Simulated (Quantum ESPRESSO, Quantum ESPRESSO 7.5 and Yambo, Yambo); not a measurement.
**A GW chain in Yambo: CF (chair-type functionalised monolayer)**

Aim: the G0W0 gap of CF (chair-type functionalised monolayer) on PBE, step by step.

Calculated with Quantum ESPRESSO 7.5 and Yambo 5.3.0; PBE and many-body steps on it, plane waves.

**What was measured.**

- Gap 3 eV: optical gap from absorption onset; lower bound for the real band gap; optical absorption spectroscopy; monolayer (highly fluorinated graphene on quartz, XeF2 at 70 C) (“Fluorographene: Two Dimensional Counterpart of Teflon”, 2010, arxiv:1006.3016).

**1. The starting structure**

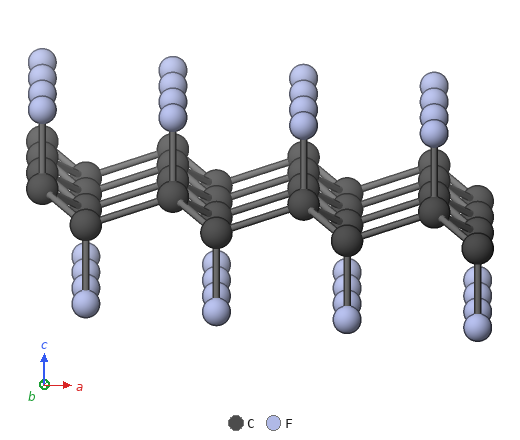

The cell as given, nearly edge on (carbon dark grey, fluorine light blue). 4×4×1 cells are drawn.

The cell holds 4 atoms: 2 C and 2 F. Cell: a = 2.607 Å, b = 2.607 Å, c = 15.000 Å, α = 90.0°, β = 90.0°, γ = 120.0°. Vacuum lies along c.

The structure was relaxed with PBE. The runs that relaxed it are not among those shown.

**2. Ground state**

This step: Quantum ESPRESSO 7.5; DFT, PBE, plane waves, norm-conserving pseudopotentials.

The ground-state density comes first.

Contents of pw.in:

```
&control
  calculation = 'scf'
  prefix = 'x'
  outdir = 'o'
  pseudo_dir = 'pseudo'
/
&system
  ibrav = 0
  nat = 4
  ntyp = 2
  ecutwfc = 74.0
  nbnd = 17
  force_symmorphic = .true.
/
&electrons
  conv_thr = 1e-10
  electron_maxstep = 80
  mixing_beta = 0.5
/
ATOMIC_SPECIES
  C 12.011 C.upf
  F 18.998 F.upf
CELL_PARAMETERS angstrom
  2.6065076832 0.0000000002 0.0000000000
  -1.3032538418 2.2573018687 0.0000000000
  0.0000000000 0.0000000000 15.0000000000
ATOMIC_POSITIONS crystal
  C 0.3333333333 0.6666666667 0.5163894685
  C 0.6666666667 0.3333333333 0.4836105315
  F 0.3333333333 0.6666666667 0.6078480406
  F 0.6666666667 0.3333333333 0.3921519594
K_POINTS automatic
  15 15 1 0 0 0
```

Command:

```console
$ OMP_NUM_THREADS=1 mpirun -n 8 pw.x -nk 8 -in pw.in > pw.out
```

The program printed:

```text
Program PWSCF v.7.5 starts

     This program is part of the open-source Quantum ESPRESSO suite
     for quantum simulation of materials; please cite
         "P. Giannozzi et al., J. Phys.:Condens. Matter 21 395502 (2009);
         "P. Giannozzi et al., J. Phys.:Condens. Matter 29 465901 (2017);
         "P. Giannozzi et al., J. Chem. Phys. 152 154105 (2020);
     in publications or presentations arising from this work. More details at
     Message from routine setup:
     using ibrav=0 with symmetry is DISCOURAGED, use correct ibrav instead

     G-vector sticks info

     bravais-lattice index     =            0
     lattice parameter (alat)  =       4.9256  a.u.
     unit-cell volume          =     595.5751 (a.u.)^3
     number of atoms/cell      =            4
     number of atomic types    =            2
     number of electrons       =        22.00
     number of Kohn-Sham states=           17
     kinetic-energy cutoff     =      74.0000  Ry
     charge density cutoff     =     296.0000  Ry
     scf convergence threshold =      1.0E-10
     mixing beta               =       0.5000
     number of iterations used =            8  plain     mixing
     Exchange-correlation= PBE
                           (   1   4   3   4   0   0   0)

     celldm(1)=   4.925586  celldm(2)=   0.000000  celldm(3)=   0.000000
     celldm(4)=   0.000000  celldm(5)=   0.000000  celldm(6)=   0.000000

     crystal axes: (cart. coord. in units of alat)
               a(1) = (   1.000000   0.000000   0.000000 )
               a(2) = (  -0.500000   0.866025   0.000000 )
               a(3) = (   0.000000   0.000000   5.754827 )

     reciprocal axes: (cart. coord. in units 2 pi/alat)
               b(1) = (  1.000000  0.577350 -0.000000 )
               b(2) = ( -0.000000  1.154701  0.000000 )
               b(3) = (  0.000000 -0.000000  0.173767 )
     Pseudo is Norm-conserving + core correction, Zval =  4.0
     Generated using ONCVPSP code by D. R. Hamann
     Using radial grid of 1248 points,  4 beta functions with:
     Pseudo is Norm-conserving + core correction, Zval =  7.0
     Generated using ONCVPSP code by D. R. Hamann
     Using radial grid of  832 points,  5 beta functions with:
     C                 4.00    12.01100     C ( 1.00)
     F                 7.00    18.99800     F ( 1.00)

     12 Sym. Ops., with inversion, found

   Cartesian axes

     site n.     atom                  positions (alat units)
         1        C      tau(   1) = (  -0.0000000   0.5773503   2.9717319  )
         2        C      tau(   2) = (   0.5000000   0.2886751   2.7830948  )
         3        F      tau(   3) = (  -0.0000000   0.5773503   3.4980601  )
         4        F      tau(   4) = (   0.5000000   0.2886751   2.2567666  )

     number of k points=    27
                       cart. coord. in units 2pi/alat
        k(    1) = (   0.0000000   0.0000000   0.0000000), wk =   0.0088889
        k(    2) = (  -0.0000000   0.0769800   0.0000000), wk =   0.0533333
        k(    3) = (  -0.0000000   0.1539601   0.0000000), wk =   0.0533333
        k(    4) = (  -0.0000000   0.2309401   0.0000000), wk =   0.0533333
        k(    5) = (  -0.0000000   0.3079201   0.0000000), wk =   0.0533333
        k(    6) = (  -0.0000000   0.3849002   0.0000000), wk =   0.0533333
        k(    7) = (  -0.0000000   0.4618802   0.0000000), wk =   0.0533333
        k(    8) = (  -0.0000000   0.5388603   0.0000000), wk =   0.0533333
        k(    9) = (   0.0666667   0.1154701   0.0000000), wk =   0.0533333
        k(   10) = (   0.0666667   0.1924501   0.0000000), wk =   0.1066667
     [... 15 further rows ...]
        k(   26) = (   0.2666667   0.5388603   0.0000000), wk =   0.1066667
        k(   27) = (   0.3333333   0.5773503   0.0000000), wk =   0.0177778

     Dense  grid:    51425 G-vectors     FFT dimensions: (  27,  27, 160)

     Initial potential from superposition of free atoms

     starting charge      21.9999, renormalised to      22.0000
     Starting wfcs are   16 randomized atomic wfcs +    1 random wfcs

     per-process dynamical memory:    40.3 Mb

     Self-consistent Calculation

     iteration #  1     ecut=    74.00 Ry     beta= 0.50

     Threshold (ethr) on eigenvalues was too large:
     Diagonalizing with lowered threshold

     total energy              =    -122.58801253 Ry
     estimated scf accuracy    <       0.19185971 Ry

     iteration #  2     ecut=    74.00 Ry     beta= 0.50

     total energy              =    -122.60274213 Ry
     estimated scf accuracy    <       0.03626710 Ry

     iteration #  3     ecut=    74.00 Ry     beta= 0.50

     total energy              =    -122.60733810 Ry
     estimated scf accuracy    <       0.00749577 Ry

     iteration #  4     ecut=    74.00 Ry     beta= 0.50

     total energy              =    -122.60807808 Ry
     estimated scf accuracy    <       0.00021747 Ry

     iteration #  5     ecut=    74.00 Ry     beta= 0.50

     total energy              =    -122.60809884 Ry
     estimated scf accuracy    <       0.00001798 Ry

     iteration #  6     ecut=    74.00 Ry     beta= 0.50

     total energy              =    -122.60810178 Ry
     estimated scf accuracy    <       0.00000035 Ry

     iteration #  7     ecut=    74.00 Ry     beta= 0.50

     total energy              =    -122.60810188 Ry
     estimated scf accuracy    <       0.00000002 Ry

     iteration #  8     ecut=    74.00 Ry     beta= 0.50

     total energy              =    -122.60810188 Ry
     estimated scf accuracy    <          9.9E-10 Ry

     iteration #  9     ecut=    74.00 Ry     beta= 0.50

     End of self-consistent calculation

          k = 0.0000 0.0000 0.0000 (  6437 PWs)   bands (ev):

   -28.4357 -27.9356 -19.1549 -11.9588  -9.0006  -7.1582  -7.1582  -5.9923
    -5.9923  -2.8997  -2.8997   0.2999   4.4289   4.4853   4.4853   4.8910
     5.9591

          k =-0.0000 0.0770 0.0000 (  6425 PWs)   bands (ev):

   -28.3970 -27.9079 -19.0870 -11.9233  -9.0329  -7.4565  -7.2544  -6.0690
    -6.0080  -3.2047  -3.0074   0.5474   4.4744   4.6107   4.7810   5.0439
     6.0855

          k =-0.0000 0.1540 0.0000 (  6413 PWs)   bands (ev):

   -28.2855 -27.8290 -18.8836 -11.8250  -9.1456  -8.2350  -7.5166  -6.2846
    -6.0567  -3.9089  -3.2689   1.0765   4.5712   4.9672   5.5112   5.5703
     6.4544

          k =-0.0000 0.2309 0.0000 (  6410 PWs)   bands (ev):

     [... further k-points ...]

     highest occupied, lowest unoccupied level (ev):    -2.8997    0.2999

!    total energy              =    -122.60810188 Ry
     estimated scf accuracy    <          6.3E-11 Ry

     The total energy is the sum of the following terms:
     one-electron contribution =    -678.50824104 Ry
     hartree contribution      =     346.12309947 Ry
     xc contribution           =     -30.58130378 Ry
     ewald contribution        =     240.35834346 Ry

     convergence has been achieved in   9 iterations

     XML data file, charge density, pseudopotentials, collected wavefunctions

=------------------------------------------------------------------------------=
   JOB DONE.
=------------------------------------------------------------------------------=
```

Wall time 9.8 s (8 MPI ranks of Arm Neoverse V2, shared host); peak memory 0.62 GiB; 65 s of CPU time.

This step gave:

```yaml
total_energy: -1668.1682 eV
gap: 3.200 eV
k_of_the_valence_top: 0, 0, 0
k_of_the_conduction_bottom: 0, 0, 0
least_direct_gap: 3.200 eV
```

The gap is direct, at Γ.

**3. Empty states on the mesh, 9×9×1 mesh, 36 bands**

The sums over transitions need many empty states on a uniform mesh; this step solves for them.

Changes to pw.in since step 2:

```diff
@@ -1,3 +1,3 @@
 &control
-  calculation = 'scf'
+  calculation = 'nscf'
   prefix = 'x'
@@ -11,3 +11,3 @@
   ecutwfc = 74.0
-  nbnd = 17
+  nbnd = 36
   force_symmorphic = .true.
@@ -15,5 +15,6 @@
 &electrons
-  conv_thr = 1e-10
+  conv_thr = 1e-9
   electron_maxstep = 80
-  mixing_beta = 0.5
+  diago_full_acc = .true.
+  diago_thr_init = 5e-6
 /
@@ -32,2 +33,2 @@
 K_POINTS automatic
-  15 15 1 0 0 0
+  9 9 1 0 0 0
```

Command:

```console
$ OMP_NUM_THREADS=1 mpirun -n 8 pw.x -nk 4 -in pw.in > pw.out
```

The program printed:

```text
[banner, memory and clock lines left out]
Program PWSCF v.7.5 starts

     Atomic positions and unit cell read from directory:
     o/x.save/

     Message from routine setup:
     using ibrav=0 with symmetry is DISCOURAGED, use correct ibrav instead

     bravais-lattice index     =            0
     lattice parameter (alat)  =       4.9256  a.u.
     unit-cell volume          =     595.5751 (a.u.)^3
     number of atoms/cell      =            4
     number of atomic types    =            2
     number of electrons       =        22.00
     number of Kohn-Sham states=           36
     kinetic-energy cutoff     =      74.0000  Ry
     charge density cutoff     =     296.0000  Ry
     Exchange-correlation= PBE
                           (   1   4   3   4   0   0   0)

     celldm(1)=   4.925586  celldm(2)=   0.000000  celldm(3)=   0.000000
     celldm(4)=   0.000000  celldm(5)=   0.000000  celldm(6)=   0.000000

     crystal axes: (cart. coord. in units of alat)
               a(1) = (   1.000000   0.000000   0.000000 )
               a(2) = (  -0.500000   0.866025   0.000000 )
               a(3) = (   0.000000   0.000000   5.754827 )

     reciprocal axes: (cart. coord. in units 2 pi/alat)
               b(1) = (  1.000000  0.577350 -0.000000 )
               b(2) = ( -0.000000  1.154701  0.000000 )
               b(3) = (  0.000000 -0.000000  0.173767 )
     Pseudo is Norm-conserving + core correction, Zval =  4.0
     Generated using ONCVPSP code by D. R. Hamann
     Using radial grid of 1248 points,  4 beta functions with:
     Pseudo is Norm-conserving + core correction, Zval =  7.0
     Generated using ONCVPSP code by D. R. Hamann
     Using radial grid of  832 points,  5 beta functions with:
     C                 4.00    12.01100     C ( 1.00)
     F                 7.00    18.99800     F ( 1.00)

     12 Sym. Ops., with inversion, found

   Cartesian axes

     site n.     atom                  positions (alat units)
         1        C      tau(   1) = (  -0.0000000   0.5773503   2.9717319  )
         2        C      tau(   2) = (   0.5000000   0.2886751   2.7830948  )
         3        F      tau(   3) = (  -0.0000000   0.5773503   3.4980601  )
         4        F      tau(   4) = (   0.5000000   0.2886751   2.2567666  )

     number of k points=    12
                       cart. coord. in units 2pi/alat
        k(    1) = (   0.0000000   0.0000000   0.0000000), wk =   0.0246914
        k(    2) = (  -0.0000000   0.1283001   0.0000000), wk =   0.1481481
        k(    3) = (  -0.0000000   0.2566001   0.0000000), wk =   0.1481481
[...]
k(   11) = (   0.2222222   0.5132002   0.0000000), wk =   0.2962963
        k(   12) = (   0.3333333   0.5773503   0.0000000), wk =   0.0493827

     Dense  grid:    51425 G-vectors     FFT dimensions: (  27,  27, 160)

     The potential is recalculated from file :
     o/x.save/charge-density

     Starting wfcs are   16 randomized atomic wfcs +   20 random wfcs

     Band Structure Calculation

     End of band structure calculation

          k = 0.0000 0.0000 0.0000 (  6437 PWs)   bands (ev):

   -28.4358 -27.9357 -19.1549 -11.9588  -9.0007  -7.1582  -7.1582  -5.9924
    -5.9924  -2.8997  -2.8997   0.2999   4.4288   4.4853   4.4853   4.8910
     5.9591   7.5618   8.7863   9.4532  11.1366  11.8383  12.2503  14.7641
[...]
27.7474  29.1158  29.1158  29.5414

          k =-0.0000 0.1283 0.0000 (  6411 PWs)   bands (ev):

[...]
26.1373  27.6740  27.9175  28.4961

          k =-0.0000 0.2566 0.0000 (  6400 PWs)   bands (ev):

[...]
7.2496   8.9450   9.5270   9.9536  11.3124  13.0966  13.7397  15.5101
    17.5079  18.9116  19.2585  20.6932  21.0858  22.2442  22.6112  23.2322
    24.5175  24.7810  25.8948  26.6692

          k =-0.0000 0.3849 0.0000 (  6394 PWs)   bands (ev):

     [... further k-points ...]

     highest occupied, lowest unoccupied level (ev):    -2.8997    0.2999

     XML data file, pseudopotentials, collected wavefunctions
```

Elapsed: 3.6 s, on 8 MPI ranks; peak memory 0.46 GiB.

Numbers from this step:

| Item | Value |
| --- | --- |
| gap | 3.200 eV |
| k of the valence top | 0, 0, 0 |
| k of the conduction bottom | 0, 0, 0 |
| least direct gap | 3.200 eV |
| k points computed | 12 |
| lowest point of the top converged band, above the valence top | 25.01 eV |

On this mesh the gap is 3.200 eV.

**4. Conversion and set-up**

This step: Yambo 5.3.0; conversion and set-up on PBE, plane waves, norm-conserving pseudopotentials.

The states are converted to the many-body program's format and the q mesh is built.

Command:

```console
$ (cd o/x.save; p2y > p2y.log; mv SAVE ../..); yambo > setup.log
```

The program printed:

```text
 Yambo, version 5.3.0

 [02] CORE Variables Setup
 =========================

  [02.01] Unit cells
  ==================

  Cell kind             :  HCP
  Atoms in the cell     :  C  F
  number of C  atoms    :  2
  number of F  atoms    :  2

  List of atomic masses
  Mass of C     :  12.01100
  Mass of F     :  18.99800

  List of atomic coordinates    : [cc]
  C1       : -0.49824E-09   2.8438       14.638      order 1
  C2       :   2.46279   1.42189  13.70837  order 2
  F1       : -0.49824E-09   2.8438       17.230      order 3
  F2       :   2.46279   1.42189  11.11590  order 4

  Alat factors          :   4.92559   4.26568  28.34589 [a.u.]
  Direct lattice volume :  595.5751 [a.u.]
  Direct lattice vectors:  A[ 1 ]  A[ 2 ]  A[ 3 ]
   A[ 1 ]:   1.0000      0.88601E-10   0.0000      [iru]
    4.9256      0.37795E-09   0.0000      [cc]
   A[ 2 ]: -0.500000  1.000000  0.000000  [iru]
  -2.462793  4.265682  0.000000  [cc]
   A[ 3 ]:  0.000000  0.000000  1.000000  [iru]
    0.00000   0.00000  28.34589  [cc]

  Recip. lattice volume :  0.416489 [a.u.]
  Recip. lattice vectors:  B[ 1 ]  B[ 2 ]  B[ 3 ]
   B[ 1 ]:  1.000000  0.500000  0.000000  [iku]
   1.275622  0.736481 -0.000000  [cc]
   B[ 2 ]: -0.88601E-10   1.0000       0.0000      [iku]
  -0.11302E-09   1.4730       0.0000      [cc]
   B[ 3 ]:  0.000000  0.000000  1.000000  [iku]
   0.000000 -0.000000  0.221661  [cc]

  [02.02] Symmetries
  ==================

  Inversion symmetry    : yes
  Spatial inversion     : yes
  Inversion index       :   7
  K-space Time-reversal : no
  Magnetic symmetries   : no
  Group table correct   : yes
  Symmetries units      :  [cc]

   [S  1]:   1.0000      0.34236E-26   0.0000      0.17004E-15   1.0000       0.0000       0.0000       0.0000       1.0000
   [S  2]:   1.0000      0.15346E-09   0.0000      0.17720E-09  -1.0000       0.0000       0.0000       0.0000      -1.0000
   [S  3]: -0.500000  0.866025  0.000000 -0.866025 -0.500000  0.000000  0.000000  0.000000  1.000000
[...]
[S 11]:  0.500000  0.866025  0.000000  0.866025 -0.500000  0.000000  0.000000  0.000000  1.000000
   [S 12]:  0.500000 -0.866025  0.000000 -0.866025 -0.500000  0.000000  0.000000  0.000000  1.000000

  [02.03] Reciprocal space
  ========================

  nG shells         :  2641
  nG charge         :   51425
  nG WFs            :   8345
  nC WFs            :   6437
  G-vecs. in first 80 shells:  [ Number ]
    1   3   5   7   9  11  13  19  31
    43   45   57   69   71   83   95   97  109
   111  123  125  137  143  155  167  179  181
[...]
739   751   775   777   789   801   825   837
  ...
  Shell energy in first 80 shells:  [ mHa ]
[...]
6612.35      6792.05      6795.92      7099.82      7311.82      7373.92      7406.22      7593.65      7618.22
[...]
WF components:   6411
  K [ 3]         [rlu]:  0.47460E-26  0.22222       0.0000
         WF components:   6400
[...]
K [ 8]         [rlu]:  0.111111  0.333333  0.000000
[...]
K [ 9]         [rlu]:  0.111111  0.444444  0.000000
[...]
K [10]         [rlu]:  0.222222  0.222222  0.000000
[...]
K [11]         [rlu]:  0.222222  0.333333  0.000000
         WF components:   6400
  K [12]         [rlu]:  0.333333  0.333333  0.000000
         WF components:   6399

  [02.05] Energies & Occupations
  ==============================

  [X] === General ===
  [X] Electronic Temperature                        :  0.000000  0.000000 [eV K]
  [X] Bosonic    Temperature                        :  0.000000  0.000000 [eV K]
  [X] Finite Temperature mode                       : no
  [X] El. density                                   :  0.24928E+24 [cm-3]
  [X] Fermi Level                                   : -2.899677 [eV]

  [X] === Gaps and Widths ===
  [X] Conduction Band Min                           :  3.199542 [eV]
  [X] Valence Band Max                              :  0.000000 [eV]
  [X] Filled Bands                                  :  11
  [X] Empty Bands                                   :   12   36
  [X] Direct Gap                                    :  3.199542 [eV]
  [X] Direct Gap localized at k                     :  1
  [X] Indirect Gap                                  :  3.199542 [eV]
  [X] Indirect Gap between kpts                     :  1  1
  [X] Last valence band width                       :  2.951579 [eV]
  [X] 1st conduction band width                     :  5.716029 [eV]

  E @ K [ 1]:  [eV]
  -25.53610 -25.03601 -16.25521  -9.05915  -6.10101  -4.25855  -4.25855  -3.09269
[...]
occ @ K [ 1]
[...]
E @ K [ 2]:  [eV]
[...]
occ @ K [ 2]
[...]
E @ K [ 3]:  [eV]
[...]
occ @ K [ 3]
[...]
E @ K [ 8]:  [eV]
[...]
occ @ K [ 8]
[...]
E @ K [ 9]:  [eV]
[...]
occ @ K [ 9]
[...]
E @ K [10]:  [eV]
[...]
occ @ K [10]
[...]
E @ K [11]:  [eV]
[...]
occ @ K [11]
[...]
E @ K [12]:  [eV]
[...]
occ @ K [12]
[...]
2.000000  2.000000  2.000000  0.000000  0.000000  0.000000  0.000000  0.000000
   0.000000  0.000000  0.000000  0.000000  0.000000  0.000000  0.000000  0.000000

 [03] Transferred momenta grid and indexing
 ==========================================

 IBZ Q-points                                      :  12
 BZ  Q-points                                      :   81

 K/Q-points units:
 rlu = crystal or reduced units; cc = cartesian coordinates; iku = interal k-units

 Q [ 1]         [rlu]:  0.000000  0.000000  0.000000
 Q [ 2]         [rlu]:  0.21816E-16  0.11111       0.0000
 Q [ 3]         [rlu]:  0.43632E-16  0.22222       0.0000
[...]
Q [ 8]         [rlu]:  0.111111  0.333333  0.000000
 Q [ 9]         [rlu]:  0.111111  0.444444  0.000000
 Q [10]         [rlu]:  0.222222  0.222222  0.000000
 Q [11]         [rlu]:  0.222222  0.333333  0.000000
 Q [12]         [rlu]:  0.333333  0.333333  0.000000

  [03.01] X indexes
  =================

   [03.01.01] Sigma indexes
   ========================

 [06] Game Over & Game summary
```

(Part 1 of 2 ends here.)

[Paths, hosts, dates, memory and timing lines, banners, echoed tables and standing remarks are left out of the program output.]

[Logs are printed without paths, hosts, clocks, repeated set-up lines and the standing remarks that a program may print on its own settings, such as how far it seeks lower states.]

[Runs of the session that timed out or met a known fault of the program may be left out.]

[Hosts, paths, dates, database ids (printed as entryN), source tags and the programs' standing remarks are cut or masked in the printed files.]
